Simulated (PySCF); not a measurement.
# SrBe at other levels of theory, part 2 of 2

PySCF 2.14.0; each run moves one setting of the base script, with the edits that it forces.

**5. Wb97**

Variant 3 changes functional: b3pw91 → wb97.

File input.py:

```python
from pyscf import gto, dft

mol = gto.M(
    atom='Sr 0 0 0; Be 0 0 2.67',
    basis='def2-svp',
    ecp={'Sr': 'def2-svp'},
    charge=0,
    spin=0,
    verbose=4,
)
mf = dft.RKS(mol, xc='wb97')
mf.kernel()
mf.stability(internal=True, external=True)
mf.dip_moment()
print('orbital energies (hartree):', mf.mo_energy[..., max(0, mol.nelec[1]-3):mol.nelec[0]+3].round(4))
```

Run with:

```console
$ OMP_NUM_THREADS=1 python input.py
```

Output:

```text
PySCF version 2.14.0

[INPUT] verbose = 4
[INPUT] num. atoms = 2
[INPUT] num. electrons = 14
[INPUT] charge = 0
[INPUT] spin (= nelec alpha-beta = 2S) = 0
[INPUT] symmetry False subgroup None
[INPUT] Mole.unit = angstrom
[INPUT] Symbol           X                Y                Z      unit          X                Y                Z       unit  Magmom
[INPUT]  1 Sr     0.000000000000   0.000000000000   0.000000000000 AA    0.000000000000   0.000000000000   0.000000000000 Bohr   0.0
[INPUT]  2 Be     0.000000000000   0.000000000000   2.670000000000 AA    0.000000000000   0.000000000000   5.045568752589 Bohr   0.0

nuclear repulsion = 7.92774847820225
number of shells = 14
number of NR pGTOs = 68
number of NR cGTOs = 32
basis = def2-svp
ecp = {'Sr': 'def2-svp'}

******** <class 'pyscf.dft.rks.RKS'> ********
method = RKS
initial guess = minao
damping factor = 0
level_shift factor = 0
DIIS = <class 'pyscf.scf.diis.CDIIS'>
diis_start_cycle = 1
diis_space = 8
diis_damp = 0
SCF conv_tol = 1e-09
SCF conv_tol_grad = None
SCF max_cycles = 50
direct_scf = True
direct_scf_tol = 1e-13
XC library pyscf.dft.libxc version 7.0.0
    S. Lehtola, C. Steigemann, M. J.T. Oliveira, and M. A.L. Marques.,  SoftwareX 7, 1–5 (2018)
XC functionals = wb97
    J.-D. Chai and M. Head-Gordon.,  J. Chem. Phys. 128, 084106 (2008)
radial grids:
    Treutler-Ahlrichs [JCP 102, 346 (1995); DOI:10.1063/1.469408] (M4) radial grids

becke partition: Becke, JCP 88, 2547 (1988); DOI:10.1063/1.454033
pruning grids: <function nwchem_prune>
grids dens level: 3
symmetrized grids: False
atomic radii adjust function: <function treutler_atomic_radii_adjust>
small_rho_cutoff = 0
Set gradient conv threshold to 3.16228e-05
Initial guess from minao.
tot grids = 35632
init E= -33.9339259835568

WARN: HOMO 0.0452572390309649 == LUMO 0.0452572390309723

cycle= 1 E= -44.5745863064685  delta_E= -10.6  |g|= 1.23  |ddm|= 3.51
  HOMO = -0.185438548766514  LUMO = -0.180646116775849  gap/eV = 0.13041
cycle= 2 E= -44.7951059151703  delta_E= -0.221  |g|= 0.694  |ddm|= 4.56
  HOMO = -0.0995819377818012  LUMO = -0.0139667810037798  gap/eV = 2.32971
cycle= 3 E= -45.1859544030027  delta_E= -0.391  |g|= 0.245  |ddm|= 3.07
  HOMO = -0.110300433249688  LUMO = -0.012178969985285  gap/eV = 2.67002
cycle= 4 E= -45.2226779429213  delta_E= -0.0367  |g|= 0.0413  |ddm|= 0.548
  HOMO = -0.136025101839496  LUMO = -0.0208082891674461  gap/eV = 3.13521
cycle= 5 E= -45.2250731998925  delta_E= -0.0024  |g|= 0.0147  |ddm|= 0.221
  HOMO = -0.135714997456724  LUMO = -0.0212736187426685  gap/eV = 3.11411
cycle= 6 E= -45.2259060014853  delta_E= -0.000833  |g|= 0.00919  |ddm|= 0.117
  HOMO = -0.135594527761326  LUMO = -0.0217012951639513  gap/eV = 3.09919
cycle= 7 E= -45.226591536416  delta_E= -0.000686  |g|= 0.00614  |ddm|= 0.117
  HOMO = -0.137561008433112  LUMO = -0.0239800728751423  gap/eV = 3.09069
cycle= 8 E= -45.227052247728  delta_E= -0.000461  |g|= 0.00315  |ddm|= 0.119
  HOMO = -0.137914450509883  LUMO = -0.025736424896011  gap/eV = 3.05252
cycle= 9 E= -45.2271525291434  delta_E= -0.0001  |g|= 0.001  |ddm|= 0.0626
  HOMO = -0.138031237996824  LUMO = -0.0259166104384114  gap/eV = 3.05079
cycle= 10 E= -45.2271600611317  delta_E= -7.53e-06  |g|= 0.00042  |ddm|= 0.0186
  HOMO = -0.137976733238284  LUMO = -0.026068693365958  gap/eV = 3.04517
cycle= 11 E= -45.2271606499636  delta_E= -5.89e-07  |g|= 0.000217  |ddm|= 0.00409
  HOMO = -0.138008342836575  LUMO = -0.0260823954922369  gap/eV = 3.04566
cycle= 12 E= -45.2271607460985  delta_E= -9.61e-08  |g|= 6.32e-05  |ddm|= 0.00222
  HOMO = -0.138017913409005  LUMO = -0.0260732964483994  gap/eV = 3.04617
cycle= 13 E= -45.2271607612305  delta_E= -1.51e-08  |g|= 2.77e-05  |ddm|= 0.000719
  HOMO = -0.138028725412452  LUMO = -0.0260764738376205  gap/eV = 3.04638
cycle= 14 E= -45.2271607649594  delta_E= -3.73e-09  |g|= 1.2e-05  |ddm|= 0.000372
  HOMO = -0.138027035781697  LUMO = -0.0260775624081289  gap/eV = 3.04630
cycle= 15 E= -45.2271607655757  delta_E= -6.16e-10  |g|= 8.59e-06  |ddm|= 9.54e-05
  HOMO = -0.13802709823003  LUMO = -0.0260775822450245  gap/eV = 3.04630
Extra cycle  E= -45.2271607659695  delta_E= -3.94e-10  |g|= 8.53e-06  |ddm|= 3.58e-05
converged SCF energy = -45.2271607659695
rhf_internal: lowest eigs of H = [-1.45029733e-01 -1.04777114e-04  7.43610901e-02]
<class 'pyscf.dft.rks.RKS'> wavefunction has an internal instability
rhf_real2complex: lowest eigs of H = [-0.04209138 -0.01891223  0.0086099 ]
<class 'pyscf.dft.rks.RKS'> wavefunction has an real -> complex instability
rhf_external: lowest eigs of H = [-0.04389344 -0.02122356  0.00935352]
<class 'pyscf.dft.rks.RKS'> wavefunction has an RHF/RKS -> UHF/UKS instability
Dipole moment(X, Y, Z, Debye):  0.00000,  0.00000, -9.73957
orbital energies (hartree): [-1.0167 -0.2787 -0.138  -0.0261  0.024   0.0343]
```

Run time: 7.2 s. Hardware: 1 thread of Intel Xeon Platinum 8375C at 2.90GHz, shared host.

Outcome: E(SCF) = -45.227161 Eh, 15 cycles, μ = 9.74 D, internal unstable; real -> complex unstable; RHF/RKS -> UHF/UKS unstable.

A lower solution of the same kind exists, so this energy is an upper bound.

**6. R2scan**

Variant 4 changes functional: b3pw91 → r2scan.

File input.py:

```python
from pyscf import gto, dft

mol = gto.M(
    atom='Sr 0 0 0; Be 0 0 2.67',
    basis='def2-svp',
    ecp={'Sr': 'def2-svp'},
    charge=0,
    spin=0,
    verbose=4,
)
mf = dft.RKS(mol, xc='r2scan')
mf.kernel()
mf.stability(internal=True, external=True)
mf.dip_moment()
print('orbital energies (hartree):', mf.mo_energy[..., max(0, mol.nelec[1]-3):mol.nelec[0]+3].round(4))
```

Run with:

```console
$ OMP_NUM_THREADS=1 python input.py
```

Output:

```text
PySCF version 2.14.0

[INPUT] verbose = 4
[INPUT] num. atoms = 2
[INPUT] num. electrons = 14
[INPUT] charge = 0
[INPUT] spin (= nelec alpha-beta = 2S) = 0
[INPUT] symmetry False subgroup None
[INPUT] Mole.unit = angstrom
[INPUT] Symbol           X                Y                Z      unit          X                Y                Z       unit  Magmom
[INPUT]  1 Sr     0.000000000000   0.000000000000   0.000000000000 AA    0.000000000000   0.000000000000   0.000000000000 Bohr   0.0
[INPUT]  2 Be     0.000000000000   0.000000000000   2.670000000000 AA    0.000000000000   0.000000000000   5.045568752589 Bohr   0.0

nuclear repulsion = 7.92774847820225
number of shells = 14
number of NR pGTOs = 68
number of NR cGTOs = 32
basis = def2-svp
ecp = {'Sr': 'def2-svp'}

******** <class 'pyscf.dft.rks.RKS'> ********
method = RKS
initial guess = minao
damping factor = 0
level_shift factor = 0
DIIS = <class 'pyscf.scf.diis.CDIIS'>
diis_start_cycle = 1
diis_space = 8
diis_damp = 0
SCF conv_tol = 1e-09
SCF conv_tol_grad = None
SCF max_cycles = 50
direct_scf = True
direct_scf_tol = 1e-13
XC library pyscf.dft.libxc version 7.0.0
    S. Lehtola, C. Steigemann, M. J.T. Oliveira, and M. A.L. Marques.,  SoftwareX 7, 1–5 (2018)
XC functionals = r2scan
    J. W. Furness, A. D. Kaplan, J. Ning, J. P. Perdew, and J. Sun.,  J. Phys. Chem. Lett. 11, 8208-8215 (2020)
    J. W. Furness, A. D. Kaplan, J. Ning, J. P. Perdew, and J. Sun.,  J. Phys. Chem. Lett. 11, 9248-9248 (2020)
    J. W. Furness, A. D. Kaplan, J. Ning, J. P. Perdew, and J. Sun.,  J. Phys. Chem. Lett. 11, 8208-8215 (2020)
    J. W. Furness, A. D. Kaplan, J. Ning, J. P. Perdew, and J. Sun.,  J. Phys. Chem. Lett. 11, 9248-9248 (2020)
radial grids:
    Treutler-Ahlrichs [JCP 102, 346 (1995); DOI:10.1063/1.469408] (M4) radial grids

becke partition: Becke, JCP 88, 2547 (1988); DOI:10.1063/1.454033
pruning grids: <function nwchem_prune>
grids dens level: 3
symmetrized grids: False
atomic radii adjust function: <function treutler_atomic_radii_adjust>
small_rho_cutoff = 0
Set gradient conv threshold to 3.16228e-05
Initial guess from minao.
tot grids = 35632
init E= -33.456120240422

WARN: HOMO -0.051508676610124 == LUMO -0.0515086766101189

cycle= 1 E= -43.8088895915293  delta_E= -10.4  |g|= 1.94  |ddm|= 3.88
  HOMO = -0.385242368712456  LUMO = -0.382830171605964  gap/eV = 0.06564
cycle= 2 E= -43.5385358173543  delta_E= 0.27  |g|= 0.955  |ddm|= 5.53
  HOMO = -0.0976770310210422  LUMO = -0.0937058354942237  gap/eV = 0.10806
cycle= 3 E= -44.8756059203893  delta_E= -1.34  |g|= 0.786  |ddm|=  4.8
  HOMO = -0.0369640166883656  LUMO = -0.034657871364692  gap/eV = 0.06275
cycle= 4 E= -45.1486806372298  delta_E= -0.273  |g|= 0.361  |ddm|= 1.76
  HOMO = -0.071169266751272  LUMO = -0.0494614695098189  gap/eV = 0.59070
cycle= 5 E= -45.2626469198292  delta_E= -0.114  |g|= 0.195  |ddm|= 2.46
  HOMO = -0.109604084244603  LUMO = -0.105267743949768  gap/eV = 0.11800
cycle= 6 E= -45.2528123358097  delta_E= 0.00983  |g|= 0.186  |ddm|= 1.42
  HOMO = -0.110561551351631  LUMO = -0.0989958562894098  gap/eV = 0.31472
cycle= 7 E= -45.2866652572205  delta_E= -0.0339  |g|= 0.0654  |ddm|=  1.1
  HOMO = -0.115137285677291  LUMO = -0.102614335708405  gap/eV = 0.34077
cycle= 8 E= -45.2917040063312  delta_E= -0.00504  |g|= 0.0312  |ddm|= 0.456
  HOMO = -0.118166855124883  LUMO = -0.104161992400845  gap/eV = 0.38109
cycle= 9 E= -45.2929547731422  delta_E= -0.00125  |g|= 0.00561  |ddm|= 0.146
  HOMO = -0.11765014241379  LUMO = -0.103493176635435  gap/eV = 0.38523
cycle= 10 E= -45.2929948432238  delta_E= -4.01e-05  |g|= 0.000702  |ddm|= 0.025
  HOMO = -0.117622477678099  LUMO = -0.103474540579295  gap/eV = 0.38498
cycle= 11 E= -45.2929954924141  delta_E= -6.49e-07  |g|= 4.3e-05  |ddm|= 0.0034
  HOMO = -0.117600101142179  LUMO = -0.103438627240063  gap/eV = 0.38535
cycle= 12 E= -45.2929954859024  delta_E= 6.51e-09  |g|= 8.88e-05  |ddm|= 0.000609
  HOMO = -0.117602142525349  LUMO = -0.103445768061034  gap/eV = 0.38521
cycle= 13 E= -45.2929954946125  delta_E= -8.71e-09  |g|= 1.19e-05  |ddm|= 0.000322
  HOMO = -0.117602668033203  LUMO = -0.103446599480484  gap/eV = 0.38521
cycle= 14 E= -45.2929954947984  delta_E= -1.86e-10  |g|= 7.04e-07  |ddm|= 5.34e-05
  HOMO = -0.117602689145155  LUMO = -0.103446760702885  gap/eV = 0.38520
Extra cycle  E= -45.2929954947879  delta_E= 1.05e-11  |g|= 3.04e-06  |ddm|= 1.58e-05
converged SCF energy = -45.2929954947879
rhf_internal: lowest eigs of H = [0.02911397 0.02911823 0.24809097]
<class 'pyscf.dft.rks.RKS'> wavefunction is stable in the internal stability analysis

WARN: QR decomposition removed 1 vectors.

rhf_real2complex: lowest eigs of H = [0.01415663 0.01415663 0.03370811]
<class 'pyscf.dft.rks.RKS'> wavefunction is stable in the real -> complex stability analysis
rhf_external: lowest eigs of H = [-0.03456175 -0.03456151 -0.02717143]
<class 'pyscf.dft.rks.RKS'> wavefunction has an RHF/RKS -> UHF/UKS instability
Dipole moment(X, Y, Z, Debye): -0.00000,  0.00000, -0.27207
orbital energies (hartree): [-0.876  -0.2376 -0.1176 -0.1034 -0.1034 -0.0839]
```

Wall time 6.6 s (1 thread of Intel Xeon Platinum 8375C at 2.90GHz, shared host).

Outcome: E(SCF) = -45.292995 Eh, 14 cycles, μ = 0.27 D, internal stable; real -> complex stable; RHF/RKS -> UHF/UKS unstable.

**7. All runs together**

The summary covers parts 1 to 2.

| run | E(SCF) (hartree) | from base (eV) | cycles | gap (eV) | SCF dipole (D) | after the SCF |
| --- | --- | --- | --- | --- | --- | --- |
| base | -45.328977 | 0 | 13 | 1.26 | 0.41 | unstable: RHF/RKS -> UHF/UKS |
| MP2 (RHF) | -44.846161 | not comparable | 10 | 4.50 | 1.50 | MP2 correlation -3.118 eV |
| hse06 | -45.271530 | not comparable | 13 | 0.77 | 0.36 | unstable: RHF/RKS -> UHF/UKS |
| wb97 | -45.227161 | not comparable | 15 | 3.04 | 9.74 | unstable: internal, real -> complex, RHF/RKS -> UHF/UKS |
| r2scan | -45.292995 | not comparable | 14 | 0.39 | 0.27 | unstable: RHF/RKS -> UHF/UKS |

Wall time on 1 thread of Intel Xeon Platinum 8375C at 2.90GHz, shared host, start-up included: base 4.7 s; MP2 (RHF) 0.77 s; hse06 7.8 s; wb97 7.2 s; r2scan 6.6 s.

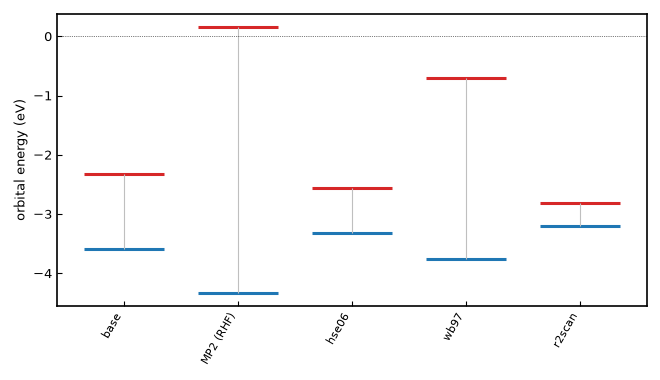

Frontier levels by run: filled blue, empty red.

In words: The gap between the frontier levels is 0.4 eV with r2scan (0 % exact exchange) and 1.3 eV with b3pw91 (20 %): exact exchange opens it. A lower total energy from another functional means nothing by itself.
